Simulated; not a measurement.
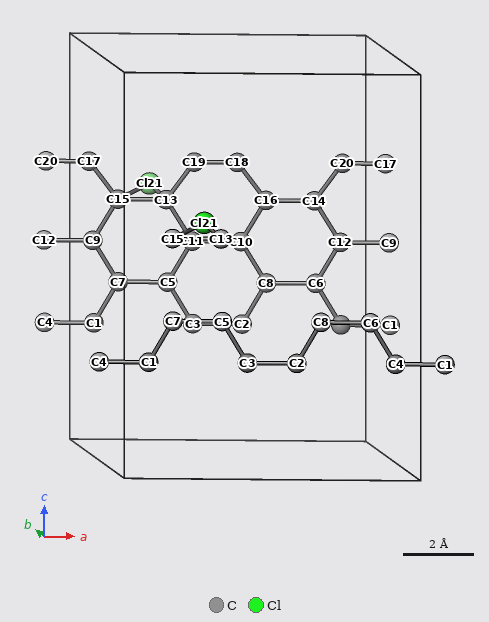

**Figure 1.** The structure as given in the input (ball-and-stick view of the cell of the calculation, with the vacuum cut short, seen slightly off an axis; neighbours outside the cell are drawn fainter; atoms are numbered from 1 in the order of the input). An atom can appear more than once, as a periodic image.

Geometry relaxation of C₂₀Cl (part 1 of 3)

- system: C₂₀Cl (slab, 21 atoms in the cell)
- method: DFT PBE, scalar-relativistic, plane waves, PAW, PAW set soft_1, no spin polarisation

The structure derives from a Materials Project entry. The input holds or restrains some coordinates. Forces given for the steps count only the free coordinates. Figures and captions count atoms from 1; the log counts them from 0 in places.

**Log**
```
Engine: dft, aarch64-unknown-linux-gnu
Pseudopotentials: kind: paw
Pseudopotential: C, paw, valence charge 4, recommended cutoff 420 eV (normal), [file]
Pseudopotential: Cl, paw, valence charge 7, recommended cutoff 420 eV (normal), [file]
Functional definition: PBE
  parameter kappa = 0.804
  parameter beta = 0.06672455060314922
  exchange = pbe_x(kappa = kappa, mu = beta*pi^2/3)
  correlation = pbe_c(beta = beta)
Crystal: 21 atoms, lattice volume = 1491.912 Å³
Basis set: ecut = 420 eV, 29123 PW (Γ), exchange–correlation on 120×120×288 points (8 copies of the dense FFT grid, shifted against one another)
Bands: 65, of which v1, the nominal top of the filled ones, is band 44 counted from 1 (43 counted from 0)
Symmetry: 1 space group operations
Space group: P1 (ITA 1), of the structure as read, at distance tolerance 1.1e-4 Å
k-points: 7 of 12 (time reversal used)
Non-local potential: C, projectors of the file, l = 0: 2, l = 1: 2, l = 2: 1
Non-local potential: Cl, projectors of the file, l = 0: 2, l = 1: 2, l = 2: 1
PAW form: soft (Blöchl's): semilocal exchange-correlation on the pseudo side does not see the compensation charge
PAW one-centre angular grid: C, 110 points (default); XC on 64 Gauss nodes
PAW one-centre angular grid: Cl, 110 points (default); XC on 64 Gauss nodes
Initial density: superposition of atomic densities (neutral atoms: chi_scale 0, normalization atom)
Initial wavefunctions: pseudopotential atomic-orbital guess
Functional: x = pbe(κ = 0.804, μ = 0.2195149727645171), c = pbe(β = 0.06672455060314922)
SCF iter   1: F=—  HF=-6090.231467 eV  |F-HF|=—  |Δ(HF+E_count)|=         —  Δρ=4.68e-2  dr2=3.68e1  ethr=3.10e-3  p=0.000 e·Å  D=1.43e-7 V/Å  ΔV_dip=-0.00 eV  dr2_dipole=3.49e-1  V_vac-E_F(+/−)=8.11/8.11 eV  ⟨swp⟩=10.7  Hψ=2752  notcnv=0  defer=42
efield: sawtooth ramp at fractional position 0.7951 (placed from the atoms, in the widest stretch of the axis that holds none; the zero of the levels goes with the place), width 0.0400; the density the first Hamiltonian is built on has a dipole p = 0.000 e·Å; the dipole correction subtracts the counter field D = 1.43e-7 V/Å, which shifts the + side's vacuum level by -0.00 eV against the − side's; the planar-averaged density in the ramp window peaks in size at 2.6e-7 e/Å³
preconditioner: auto → LDOS  [insulator: Δε(μ)=0.416 eV  Ē_g=12.812 eV  σ=0.100 eV  W_gap=0.50  n_scr=118 (ndim 8)  ℏωp=8.5 eV  f_vac=0.765  D(μ)=5.69/eV (n_scr^D=16)  ε∞_Penn≈1.4  β→1.0]
SCF iter   2: F=—  HF=-6093.460668 eV  |F-HF|=—  |Δ(HF+E_count)|=    3.23e0  Δρ=3.74e-2  dr2=5.45e1  ethr=3.10e-3  p=1.177 e·Å  D=1.43e-1 V/Å  ΔV_dip=-2.89 eV  dr2_dipole=1.97e0  V_vac-E_F(+/−)=3.73/6.63 eV  ⟨swp⟩=6.0  Hψ=1353  notcnv=0  defer=115
SCF iter   3: F=—  HF=-6079.173392 eV  |F-HF|=—  |Δ(HF+E_count)|=    1.43e1  Δρ=1.65e-2  dr2=1.19e1  ethr=3.10e-3  p=0.406 e·Å  D=4.93e-2 V/Å  ΔV_dip=-1.00 eV  dr2_dipole=7.21e-2  V_vac-E_F(+/−)=5.49/6.49 eV  ⟨swp⟩=4.0  Hψ=1212  notcnv=0  defer=106
SCF iter   4: F=—  HF=-6077.398205 eV  |F-HF|=—  |Δ(HF+E_count)|=    1.78e0  Δρ=6.03e-3  dr2=1.03e0  ethr=3.10e-3  p=0.408 e·Å  D=4.95e-2 V/Å  ΔV_dip=-1.00 eV  dr2_dipole=8.17e-2  V_vac-E_F(+/−)=5.47/6.47 eV  ⟨swp⟩=3.6  Hψ=919  notcnv=0  defer=90
SCF iter   5: F=—  HF=-6077.276775 eV  |F-HF|=—  |Δ(HF+E_count)|=   1.21e-1  Δρ=3.41e-3  dr2=4.45e-1  ethr=1.19e-3  p=0.283 e·Å  D=3.44e-2 V/Å  ΔV_dip=-0.70 eV  dr2_dipole=3.92e-2  V_vac-E_F(+/−)=5.47/6.17 eV  ⟨swp⟩=2.1  Hψ=647  notcnv=0  defer=102
SCF iter   6: F=—  HF=-6077.252678 eV  |F-HF|=—  |Δ(HF+E_count)|=   2.41e-2  Δρ=2.37e-3  dr2=2.46e-1  ethr=5.11e-4  p=0.276 e·Å  D=3.35e-2 V/Å  ΔV_dip=-0.68 eV  dr2_dipole=2.22e-2  V_vac-E_F(+/−)=5.47/6.14 eV  ⟨swp⟩=1.3  Hψ=515  notcnv=0  defer=102
SCF iter   7: F=—  HF=-6077.242958 eV  |F-HF|=—  |Δ(HF+E_count)|=   9.72e-3  Δρ=1.33e-3  dr2=7.63e-2  ethr=2.83e-4  p=0.267 e·Å  D=3.24e-2 V/Å  ΔV_dip=-0.66 eV  dr2_dipole=6.87e-3  V_vac-E_F(+/−)=5.48/6.14 eV  ⟨swp⟩=1.0  Hψ=353  notcnv=0  defer=102
SCF iter   8: F=—  HF=-6077.237012 eV  |F-HF|=—  |Δ(HF+E_count)|=   5.95e-3  Δρ=3.77e-4  dr2=2.73e-3  ethr=8.77e-5  p=0.270 e·Å  D=3.28e-2 V/Å  ΔV_dip=-0.66 eV  dr2_dipole=7.46e-5  V_vac-E_F(+/−)=5.49/6.15 eV  ⟨swp⟩=2.1  Hψ=509  notcnv=0  defer=102
SCF iter   9: F=—  HF=-6077.237179 eV  |F-HF|=—  |Δ(HF+E_count)|=   1.67e-4  Δρ=3.97e-4  dr2=6.69e-3  ethr=3.13e-6  p=0.267 e·Å  D=3.24e-2 V/Å  ΔV_dip=-0.66 eV  dr2_dipole=6.62e-4  V_vac-E_F(+/−)=5.48/6.14 eV  ⟨swp⟩=2.0  Hψ=661  notcnv=0  defer=102
SCF iter  10: F=—  HF=-6077.236809 eV  |F-HF|=—  |Δ(HF+E_count)|=   3.71e-4  Δρ=9.08e-5  dr2=2.20e-4  ethr=3.13e-6  p=0.268 e·Å  D=3.25e-2 V/Å  ΔV_dip=-0.66 eV  dr2_dipole=1.30e-5  V_vac-E_F(+/−)=5.48/6.14 eV  ⟨swp⟩=1.3  Hψ=355  notcnv=0  defer=102
SCF iter  11: F=—  HF=-6077.236832 eV  |F-HF|=—  |Δ(HF+E_count)|=   2.34e-5  Δρ=7.66e-5  dr2=2.58e-4  ethr=2.53e-7  p=0.266 e·Å  D=3.22e-2 V/Å  ΔV_dip=-0.65 eV  dr2_dipole=2.88e-5  V_vac-E_F(+/−)=5.48/6.13 eV  ⟨swp⟩=2.0  Hψ=472  notcnv=0  defer=102
SCF iter  12: F=-6077.236823 eV  HF=-6077.236823 eV  |F-HF|=4.51e-7  |Δ(HF+E_count)|=   9.46e-6  Δρ=1.28e-5  dr2=3.56e-6  ethr=1.80e-8  p=0.266 e·Å  D=3.22e-2 V/Å  ΔV_dip=-0.65 eV  dr2_dipole=2.19e-7  V_vac-E_F(+/−)=5.48/6.13 eV  ⟨swp⟩=36.7  Hψ=6196  notcnv=0
SCF 1 converged in 12 iterations: F = -6077.236823 eV  dr2 = 3.56e-6
  greatest PAW one-centre occupation: 0.919 electrons in one spin orbital (limit 2), on the Cl atom at site 20 (counted from 0), in its partial waves of l = 0
relax step   1: F+E_penalty+E_count = -6077.23682307 eV  Δ(F+E_penalty+E_count) = +0.000e0 eV  max|allowed force component| = 9.458e-1 eV/Å  Δτ_max = 0.0000 Å  (12 SCF iters, dr2 threshold 1.56e-5 eV, accepted)
Initial density: handed on by an earlier stage of this run
Initial wavefunctions: those handed on with the density
iter 1 solved again at ethr=1.66e-4 eV; its pass at ethr=3.10e-3 eV (dr2=1.45e-1 eV) is discarded
SCF iter   1: F=—  HF=-6077.406566 eV  |F-HF|=—  |Δ(HF+E_count)|=         —  Δρ=2.46e-3  dr2=1.51e-1  ethr=1.66e-4  p=0.266 e·Å  D=3.22e-2 V/Å  ΔV_dip=-0.65 eV  dr2_dipole=1.74e-2  V_vac-E_F(+/−)=5.51/6.16 eV  ⟨swp⟩=1.0  Hψ=1543  notcnv=0  defer=104
efield: sawtooth ramp at fractional position 0.7951 (handed on by an earlier solve), width 0.0400; the density the first Hamiltonian is built on has a dipole p = 0.266 e·Å; the dipole correction subtracts the counter field D = 3.22e-2 V/Å, which shifts the + side's vacuum level by -0.65 eV against the − side's; the planar-averaged density in the ramp window peaks in size at 5.2e-7 e/Å³
preconditioner: auto → LDOS  [insulator: Δε(μ)=0.105 eV  Ē_g=12.267 eV  σ=0.100 eV  W_gap=0.53  n_scr=118 (ndim 8)  ℏωp=9.0 eV  f_vac=0.783  D(μ)=6.04/eV (n_scr^D=16)  ε∞_Penn≈1.5  β→1.0]
SCF iter   2: F=—  HF=-6077.389382 eV  |F-HF|=—  |Δ(HF+E_count)|=   1.72e-2  Δρ=6.00e-4  dr2=5.76e-3  ethr=1.66e-4  p=0.239 e·Å  D=2.89e-2 V/Å  ΔV_dip=-0.59 eV  dr2_dipole=2.44e-4  V_vac-E_F(+/−)=5.54/6.12 eV  ⟨swp⟩=2.0  Hψ=490  notcnv=0  defer=104
SCF iter   3: F=—  HF=-6077.389559 eV  |F-HF|=—  |Δ(HF+E_count)|=   1.77e-4  Δρ=2.61e-4  dr2=3.20e-3  ethr=6.62e-6  p=0.241 e·Å  D=2.92e-2 V/Å  ΔV_dip=-0.59 eV  dr2_dipole=3.72e-4  V_vac-E_F(+/−)=5.54/6.13 eV  ⟨swp⟩=2.0  Hψ=631  notcnv=0  defer=104
SCF iter   4: F=—  HF=-6077.389437 eV  |F-HF|=—  |Δ(HF+E_count)|=   1.22e-4  Δρ=1.25e-4  dr2=6.77e-4  ethr=3.68e-6  p=0.240 e·Å  D=2.91e-2 V/Å  ΔV_dip=-0.59 eV  dr2_dipole=7.44e-5  V_vac-E_F(+/−)=5.54/6.13 eV  ⟨swp⟩=1.0  Hψ=351  notcnv=0  defer=104
SCF iter   5: F=—  HF=-6077.389405 eV  |F-HF|=—  |Δ(HF+E_count)|=   3.17e-5  Δρ=5.74e-5  dr2=9.28e-5  ethr=7.78e-7  p=0.239 e·Å  D=2.90e-2 V/Å  ΔV_dip=-0.59 eV  dr2_dipole=6.38e-6  V_vac-E_F(+/−)=5.54/6.13 eV  ⟨swp⟩=1.3  Hψ=353  notcnv=0  defer=104
SCF iter   6: F=-6077.389396 eV  HF=-6077.389402 eV  |F-HF|=6.30e-6  |Δ(HF+E_count)|=   2.92e-6  Δρ=2.33e-5  dr2=1.25e-5  ethr=6.43e-8  p=0.239 e·Å  D=2.89e-2 V/Å  ΔV_dip=-0.59 eV  dr2_dipole=1.04e-7  V_vac-E_F(+/−)=5.54/6.13 eV  ⟨swp⟩=26.6  Hψ=5597  notcnv=0
SCF 2 converged in 6 iterations: F = -6077.389396 eV  dr2 = 1.25e-5
[... from here on the iterations of each SCF are left out, up to the last one ...]
relax step   2: F+E_penalty+E_count = -6077.38939610 eV  Δ(F+E_penalty+E_count) = -1.526e-1 eV  max|allowed force component| = 6.419e-1 eV/Å  Δτ_max = 0.1950 Å  (6 SCF iters, dr2 threshold 5.59e-5 eV, accepted)
efield: sawtooth ramp at fractional position 0.7951 (handed on by an earlier solve), width 0.0400; the density the first Hamiltonian is built on has a dipole p = 0.239 e·Å; the dipole correction subtracts the counter field D = 2.89e-2 V/Å, which shifts the + side's vacuum level by -0.59 eV against the − side's; the planar-averaged density in the ramp window peaks in size at 4.1e-7 e/Å³
preconditioner: auto → LDOS  [insulator: Δε(μ)=0.185 eV  Ē_g=12.254 eV  σ=0.100 eV  W_gap=0.80  n_scr=118 (ndim 8)  ℏωp=9.0 eV  f_vac=0.782  D(μ)=3.85/eV (n_scr^D=4)  ε∞_Penn≈1.5  β→1.0]
SCF 3 converged in 7 iterations: F = -6077.496818 eV  dr2 = 1.17e-5
  Residual-converged pass: ⟨swp⟩=1.0  Hψ=483  notcnv=0  max |occ|·‖R‖ = 7.0e-9 eV (tolerance 1.0e-8 eV)  dr2=1.17e-5  dr2_onsite=1.05e-7  max |Δocc| = 1.4e-11
relax step   3: F+E_penalty+E_count = -6077.49681772 eV  Δ(F+E_penalty+E_count) = -1.074e-1 eV  max|allowed force component| = 4.875e-1 eV/Å  Δτ_max = 0.1950 Å  (7 SCF iters, dr2 threshold 2.58e-5 eV, accepted)
efield: sawtooth ramp at fractional position 0.7951 (handed on by an earlier solve), width 0.0400; the density the first Hamiltonian is built on has a dipole p = 0.196 e·Å; the dipole correction subtracts the counter field D = 2.38e-2 V/Å, which shifts the + side's vacuum level by -0.48 eV against the − side's; the planar-averaged density in the ramp window peaks in size at 4.6e-7 e/Å³
preconditioner: auto → LDOS  [insulator: Δε(μ)=0.256 eV  Ē_g=12.236 eV  σ=0.100 eV  W_gap=0.93  n_scr=118 (ndim 8)  ℏωp=9.0 eV  f_vac=0.781  D(μ)=2.70/eV (n_scr^D=2)  ε∞_Penn≈1.5  β→1.0]
SCF 4 converged in 6 iterations: F = -6077.589466 eV  dr2 = 4.63e-5
relax step   4: F+E_penalty+E_count = -6077.58946580 eV  Δ(F+E_penalty+E_count) = -9.265e-2 eV  max|allowed force component| = 4.859e-1 eV/Å  Δτ_max = 0.1950 Å  (6 SCF iters, dr2 threshold 1.00e-4 eV, accepted)
efield: sawtooth ramp at fractional position 0.7951 (handed on by an earlier solve), width 0.0400; the density the first Hamiltonian is built on has a dipole p = 0.137 e·Å; the dipole correction subtracts the counter field D = 1.67e-2 V/Å, which shifts the + side's vacuum level by -0.34 eV against the − side's; the planar-averaged density in the ramp window peaks in size at 5.5e-7 e/Å³
preconditioner: auto → LDOS  [insulator: Δε(μ)=0.220 eV  Ē_g=12.218 eV  σ=0.100 eV  W_gap=0.87  n_scr=118 (ndim 8)  ℏωp=9.0 eV  f_vac=0.781  D(μ)=2.87/eV (n_scr^D=2)  ε∞_Penn≈1.5  β→1.0]
SCF 5 converged in 6 iterations: F = -6077.692306 eV  dr2 = 1.81e-5
relax step   5: F+E_penalty+E_count = -6077.69230582 eV  Δ(F+E_penalty+E_count) = -1.028e-1 eV  max|allowed force component| = 5.787e-1 eV/Å  Δτ_max = 0.1950 Å  (6 SCF iters, dr2 threshold 1.00e-4 eV, accepted)
efield: sawtooth ramp at fractional position 0.7951 (handed on by an earlier solve), width 0.0400; the density the first Hamiltonian is built on has a dipole p = 0.064 e·Å; the dipole correction subtracts the counter field D = 7.72e-3 V/Å, which shifts the + side's vacuum level by -0.16 eV against the − side's; the planar-averaged density in the ramp window peaks in size at 4.0e-7 e/Å³
preconditioner: auto → LDOS  [insulator: Δε(μ)=0.177 eV  Ē_g=12.202 eV  σ=0.100 eV  W_gap=0.78  n_scr=118 (ndim 8)  ℏωp=9.0 eV  f_vac=0.780  D(μ)=3.79/eV (n_scr^D=4)  ε∞_Penn≈1.5  β→1.0]
SCF 6 converged in 6 iterations: F = -6077.819028 eV  dr2 = 1.70e-5
relax step   6: F+E_penalty+E_count = -6077.81902806 eV  Δ(F+E_penalty+E_count) = -1.267e-1 eV  max|allowed force component| = 6.814e-1 eV/Å  Δτ_max = 0.2000 Å  (6 SCF iters, dr2 threshold 1.00e-4 eV, accepted)
efield: sawtooth ramp at fractional position 0.7951 (handed on by an earlier solve), width 0.0400; the density the first Hamiltonian is built on has a dipole p = -0.020 e·Å; the dipole correction subtracts the counter field D = -2.43e-3 V/Å, which shifts the + side's vacuum level by +0.05 eV against the − side's; the planar-averaged density in the ramp window peaks in size at 5.4e-7 e/Å³
preconditioner: auto → LDOS  [insulator: Δε(μ)=0.144 eV  Ē_g=12.189 eV  σ=0.100 eV  W_gap=0.68  n_scr=118 (ndim 8)  ℏωp=9.0 eV  f_vac=0.779  D(μ)=4.79/eV (n_scr^D=8)  ε∞_Penn≈1.5  β→1.0]
SCF 7 converged in 6 iterations: F = -6077.960500 eV  dr2 = 1.36e-5
relax step   7: F+E_penalty+E_count = -6077.96050042 eV  Δ(F+E_penalty+E_count) = -1.415e-1 eV  max|allowed force component| = 7.164e-1 eV/Å  Δτ_max = 0.2000 Å  (6 SCF iters, dr2 threshold 1.00e-4 eV, accepted)
efield: sawtooth ramp at fractional position 0.7951 (handed on by an earlier solve), width 0.0400; the density the first Hamiltonian is built on has a dipole p = -0.104 e·Å; the dipole correction subtracts the counter field D = -1.26e-2 V/Å, which shifts the + side's vacuum level by +0.25 eV against the − side's; the planar-averaged density in the ramp window peaks in size at 5.7e-7 e/Å³
preconditioner: auto → LDOS  [insulator: Δε(μ)=0.114 eV  Ē_g=12.178 eV  σ=0.100 eV  W_gap=0.57  n_scr=118 (ndim 8)  ℏωp=9.0 eV  f_vac=0.779  D(μ)=5.72/eV (n_scr^D=16)  ε∞_Penn≈1.5  β→1.0]
SCF 8 converged in 6 iterations: F = -6078.098471 eV  dr2 = 1.03e-5
relax step   8: F+E_penalty+E_count = -6078.09847092 eV  Δ(F+E_penalty+E_count) = -1.380e-1 eV  max|allowed force component| = 6.456e-1 eV/Å  Δτ_max = 0.2000 Å  (6 SCF iters, dr2 threshold 1.00e-4 eV, accepted)
efield: sawtooth ramp at fractional position 0.7951 (handed on by an earlier solve), width 0.0400; the density the first Hamiltonian is built on has a dipole p = -0.182 e·Å; the dipole correction subtracts the counter field D = -2.21e-2 V/Å, which shifts the + side's vacuum level by +0.45 eV against the − side's; the planar-averaged density in the ramp window peaks in size at 4.6e-7 e/Å³
preconditioner: auto → LDOS  [metal: Δε(μ)=0.091 eV  Ē_g=12.168 eV  σ=0.100 eV  W_gap=0.47  n_scr=118 (ndim 8)  ℏωp=9.0 eV  f_vac=0.778  D(μ)=6.42/eV (n_scr^D=16)  β→1.0]
SCF 9 converged in 5 iterations: F = -6078.210239 eV  dr2 = 3.09e-5
relax step   9: F+E_penalty+E_count = -6078.21023904 eV  Δ(F+E_penalty+E_count) = -1.118e-1 eV  max|allowed force component| = 4.881e-1 eV/Å  Δτ_max = 0.1950 Å  (5 SCF iters, dr2 threshold 1.00e-4 eV, accepted)
efield: sawtooth ramp at fractional position 0.7951 (handed on by an earlier solve), width 0.0400; the density the first Hamiltonian is built on has a dipole p = -0.251 e·Å; the dipole correction subtracts the counter field D = -3.05e-2 V/Å, which shifts the + side's vacuum level by +0.62 eV against the − side's; the planar-averaged density in the ramp window peaks in size at 6.6e-7 e/Å³
preconditioner: auto → LDOS  [metal: Δε(μ)=0.070 eV  Ē_g=12.158 eV  σ=0.100 eV  W_gap=0.37  n_scr=118 (ndim 8)  ℏωp=9.0 eV  f_vac=0.777  D(μ)=7.01/eV (n_scr^D=18)  β→1.0]
SCF 10 converged in 5 iterations: F = -6078.287125 eV  dr2 = 1.38e-5
relax step  10: F+E_penalty+E_count = -6078.28712485 eV  Δ(F+E_penalty+E_count) = -7.689e-2 eV  max|allowed force component| = 2.756e-1 eV/Å  Δτ_max = 0.2000 Å  (5 SCF iters, dr2 threshold 1.00e-4 eV, accepted)
efield: sawtooth ramp at fractional position 0.7951 (handed on by an earlier solve), width 0.0400; the density the first Hamiltonian is built on has a dipole p = -0.314 e·Å; the dipole correction subtracts the counter field D = -3.81e-2 V/Å, which shifts the + side's vacuum level by +0.77 eV against the − side's; the planar-averaged density in the ramp window peaks in size at 5.6e-7 e/Å³
preconditioner: auto → LDOS  [metal: Δε(μ)=0.056 eV  Ē_g=12.149 eV  σ=0.100 eV  W_gap=0.29  n_scr=118 (ndim 8)  ℏωp=9.0 eV  f_vac=0.776  D(μ)=7.52/eV (n_scr^D=20)  β→1.0]
SCF 11 converged in 5 iterations: F = -6078.320490 eV  dr2 = 1.04e-5
relax step  11: F+E_penalty+E_count = -6078.32049023 eV  Δ(F+E_penalty+E_count) = -3.337e-2 eV  max|allowed force component| = 6.109e-2 eV/Å  Δτ_max = 0.2000 Å  (5 SCF iters, dr2 threshold 2.42e-5 eV, accepted)
SCF iter   1: F=—  HF=-6078.322837 eV  |F-HF|=—  |Δ(HF+E_count)|=         —  Δρ=4.27e-4  dr2=7.26e-3  ethr=1.12e-4  p=-0.368 e·Å  D=-4.46e-2 V/Å  ΔV_dip=0.91 eV  dr2_dipole=1.56e-3  V_vac-E_F(+/−)=7.08/6.17 eV  ⟨swp⟩=2.0  Hψ=708  notcnv=0  defer=77
efield: sawtooth ramp at fractional position 0.7951 (handed on by an earlier solve), width 0.0400; the density the first Hamiltonian is built on has a dipole p = -0.368 e·Å; the dipole correction subtracts the counter field D = -4.46e-2 V/Å, which shifts the + side's vacuum level by +0.91 eV against the − side's; the planar-averaged density in the ramp window peaks in size at 5.9e-7 e/Å³
preconditioner: auto → LDOS  [metal: Δε(μ)=0.066 eV  Ē_g=12.143 eV  σ=0.100 eV  W_gap=0.35  n_scr=118 (ndim 8)  ℏωp=9.0 eV  f_vac=0.776  D(μ)=7.96/eV (n_scr^D=32)  β→1.0]
SCF iter   2: F=—  HF=-6078.322337 eV  |F-HF|=—  |Δ(HF+E_count)|=   5.00e-4  Δρ=1.50e-4  dr2=2.84e-4  ethr=8.35e-6  p=-0.380 e·Å  D=-4.61e-2 V/Å  ΔV_dip=0.93 eV  dr2_dipole=3.28e-6  V_vac-E_F(+/−)=7.10/6.16 eV  ⟨swp⟩=2.0  Hψ=758  notcnv=0  defer=77
SCF iter   3: F=—  HF=-6078.322460 eV  |F-HF|=—  |Δ(HF+E_count)|=   1.23e-4  Δρ=1.09e-4  dr2=2.77e-4  ethr=3.26e-7  p=-0.382 e·Å  D=-4.63e-2 V/Å  ΔV_dip=0.94 eV  dr2_dipole=1.34e-5  V_vac-E_F(+/−)=7.10/6.16 eV  ⟨swp⟩=2.0  Hψ=604  notcnv=0  defer=77
SCF iter   4: F=—  HF=-6078.322446 eV  |F-HF|=—  |Δ(HF+E_count)|=   1.45e-5  Δρ=3.73e-5  dr2=3.03e-5  ethr=3.18e-7  p=-0.382 e·Å  D=-4.64e-2 V/Å  ΔV_dip=0.94 eV  dr2_dipole=8.88e-7  V_vac-E_F(+/−)=7.10/6.16 eV  ⟨swp⟩=2.0  Hψ=467  notcnv=0  defer=77
SCF iter   5: F=—  HF=-6078.322403 eV  |F-HF|=—  |Δ(HF+E_count)|=   4.31e-5  Δρ=8.09e-6  dr2=1.08e-6  ethr=3.49e-8  p=-0.383 e·Å  D=-4.64e-2 V/Å  ΔV_dip=0.94 eV  dr2_dipole=1.12e-10  V_vac-E_F(+/−)=7.10/6.16 eV  ⟨swp⟩=2.0  Hψ=574  notcnv=0  defer=77
SCF iter   6: F=—  HF=-6078.322404 eV  |F-HF|=—  |Δ(HF+E_count)|=   1.20e-6  Δρ=3.12e-6  dr2=2.21e-7  ethr=1.24e-9  p=-0.383 e·Å  D=-4.64e-2 V/Å  ΔV_dip=0.94 eV  dr2_dipole=4.52e-9  V_vac-E_F(+/−)=7.10/6.16 eV  ⟨swp⟩=2.0  Hψ=602  notcnv=0  defer=77
SCF iter   7: F=-6078.322404 eV  HF=-6078.322404 eV  |F-HF|=4.41e-8  |Δ(HF+E_count)|=   1.33e-7  Δρ=1.16e-6  dr2=4.70e-8  ethr=1.15e-10  p=-0.383 e·Å  D=-4.64e-2 V/Å  ΔV_dip=0.94 eV  dr2_dipole=1.21e-9  V_vac-E_F(+/−)=7.10/6.16 eV  ⟨swp⟩=19.6  Hψ=3680  notcnv=0
SCF 12 converged in 7 iterations: F = -6078.322404 eV  dr2 = 4.70e-8
relax step  12: F+E_penalty+E_count = -6078.32240412 eV  Δ(F+E_penalty+E_count) = -1.914e-3 eV  max|allowed force component| = 3.400e-3 eV/Å  Δτ_max = 0.0596 Å  (7 SCF iters, accepted)
```

Run time: the PBE relaxation behind this (21 atoms in its input) took 3.5 min on 4 threads of Arm Neoverse V2, with a peak memory of 2.4 GiB. The command was `dft run input.yaml --threads 4 --pin off --max-ram 12288MiB --backend cpu --events-out ev --progress --plain --runs-dir out`. The host was shared, and the program was a development build.
